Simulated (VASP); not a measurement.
# Electron bands of MoS₂ under strain

MoS₂ in the trigonal space group R3m, with a = 3.160 Å and c = 18.450 Å. Computed with PBEsol in VASP (10 × 10 × 10 k-points). Changes of the cell edges count from the unstrained cell. Each panel has its zero at its own valence-band top.

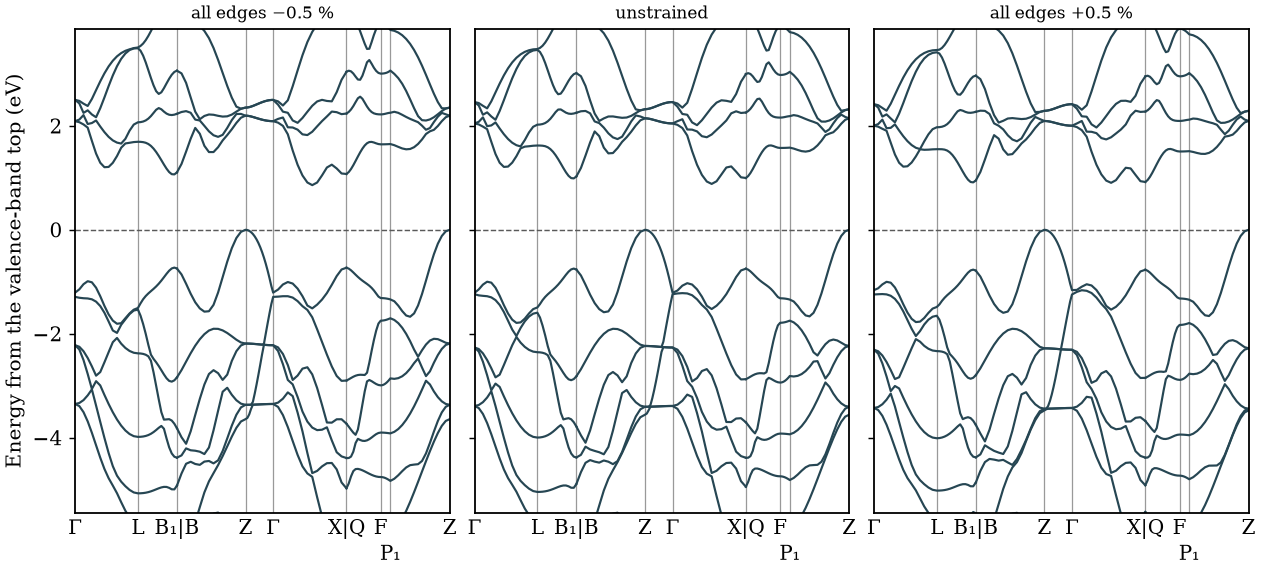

| cell | gap on the path (eV) | smallest vertical gap (eV) | valence top | conduction bottom |
| --- | --- | --- | --- | --- |
| all edges −0.5 % | 0.86 | 1.79 | Z | between X and Γ (about 47 % of the way from X) |
| unstrained | 0.88 | 1.74 | Z | between X and Γ (about 47 % of the way from X) |
| all edges +0.5 % | 0.90 | 1.68 | Z | between X and Γ (about 47 % of the way from X) |

The gap on this path is largest at all edges +0.5 %, 0.90 eV, and smallest at all edges −0.5 %, 0.86 eV. Gaps from PBEsol tend to fall short of measured ones, often by a third or more. Spin–orbit coupling isn't included.

Run times and hardware (VASP, SCF and bands, PBEsol, MoS2, 3 atoms, k-mesh 10×10×10, cutoff 400 eV): 3 runs, 55 to 63 s each, on 4 MPI ranks of Intel Xeon 6975P-C (Granite Rapids), shared host.
